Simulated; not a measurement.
**Single-point calculation of CH$_{3}$Cl**

The run: single-point calculation of CH$_{3}$Cl. Method and program: RKS wB97M-V/def2-TZVPPD.

The geometry is one partner of a complex, in the basis of both. The input adds 3 ghost centres (basis functions without nuclei or electrons, not drawn) at the places of a partner molecule, so the energy is that in the basis of the pair. The geometry comes from this level: PBE0-D4/def2-TZVP.

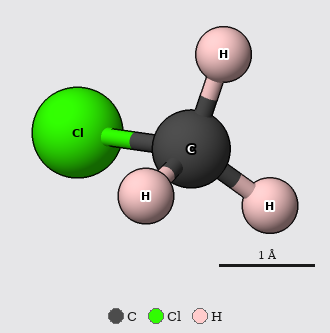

**Figure 1.** The input geometry (ball-and-stick view, seen at a tilt). Bond lengths as drawn: C–Cl 1.78 Å and C–H 1.09 Å.

**The input**
```yaml
crystal:
  periodic: [false, false, false]
  atoms:
    - {symbol: C, position_ang: [-0.092793, 0.152158, -1.425143]}
    - {symbol: Cl, position_ang: [0.832125, -1.303025, -0.997749]}
    - {symbol: H, position_ang: [-0.306909, 0.701310, -0.510139]}
    - {symbol: H, position_ang: [-1.014634, -0.157967, -1.911085]}
    - {symbol: H, position_ang: [0.508920, 0.754699, -2.101137]}
basis:
  gaussian:
    orbitals: "def2-TZVPPD.json"
    ghost_atoms:
      - {symbol: Se, position_ang: [0.277119, 0.544321, 2.544853]}
      - {symbol: H, position_ang: [0.764584, -0.495139, 1.627579]}
      - {symbol: H, position_ang: [-0.968412, -0.196257, 2.772822]}
hamiltonian: {xc: {name: wB97M-V}}
```

Run as:
```bash
dft run in.yaml --threads 4 --pin off --events-out ev --progress --plain --max-ram 9574MiB
```

**What the program printed**
```
Functional definition: wB97M-V
  name "wB97M-V"
  cite "Mardirossian & Head-Gordon, J. Chem. Phys. 144, 214110 (2016) doi:10.1063/1.4952647"
  cite "Becke, J. Chem. Phys. 107, 8554 (1997) doi:10.1063/1.475007"
  cite "Vydrov & Van Voorhis, J. Chem. Phys. 133, 244103 (2010) doi:10.1063/1.3521275"
  # Of w^i u^j: cxij and so on, Table III.
  parameter omega = 0.3/bohr
  parameter cx = 0.15
  parameter cx01 = 1.007
  parameter cx10 = 0.259
  parameter css00 = 0.443
  parameter css04 = -1.437
  parameter css10 = -4.535
  parameter css20 = -3.390
  parameter css43 = 4.278
  parameter cos00 = 1.000
  parameter cos10 = 1.358
  parameter cos20 = 2.924
  parameter cos21 = -8.812
  parameter cos60 = -1.390
  parameter cos61 = 9.142
  parameter b = 6.0
  parameter c = 0.01
  gx(w, u) = 1 - cx + cx01*u + cx10*w
  gss(w, u) = css00 + css04*u^4 + css10*w + css20*w^2 + css43*w^4*u^3
  gos(w, u) = cos00 + cos10*w + (cos20 + cos21*u)*w^2 + (cos60 + cos61*u)*w^6
  exchange = spin_sum(e_x_unif_sr(omega)*gx(b97_w, b97_u_x)) + cx*exact_x_sr(omega) + exact_x_lr(omega)
  correlation = spin_sum(e_c_pw_mod_same_spin*gss(b97_w, b97_u_same))
      + integral(e_c_pw_mod_opposite_spin*gos(b97_w_opposite, b97_u_opposite)) + vv10(b, c)
1197 factors; their error is unknown
301 factors; integrals over basis functions are off by at most 4.0e-5 eV
mean field evaluation 1: about -13607.0750 eV, gradient 2.1e1 eV
mean field evaluation 2: about -13607.6255 eV, gradient 1.4e1 eV
mean field evaluation 4: about -13608.0576 eV, gradient 4.7e-1 eV
mean field evaluation 8: about -13608.0679 eV, gradient 4.2e-1 eV
mean field -13608.06809100 eV, -500.0872784645 hartree, gradient 6.5e-5 eV, S^2 0.000000; 0 other end points of the search recorded, 0 dependent functions left out
reference -13608.06815415 eV, -500.0872807851 hartree; 13, 13 occupied and 217, 217 virtual orbitals, 1197 factors
Total energy: -13608.06815415 eV, -500.0872807851 hartree
```

**Summary**

| quantity | value |
| --- | --- |
| outcome | converged |
| total energy | −13608.0682 eV |
| SCF solution under orbital rotations | stable |
| hardware | 4 threads of Arm Neoverse V1, 23 GiB of memory available, shared host |
| wall time | 6 s (CPU time 21 s) |
| peak memory | 0.53 GiB |
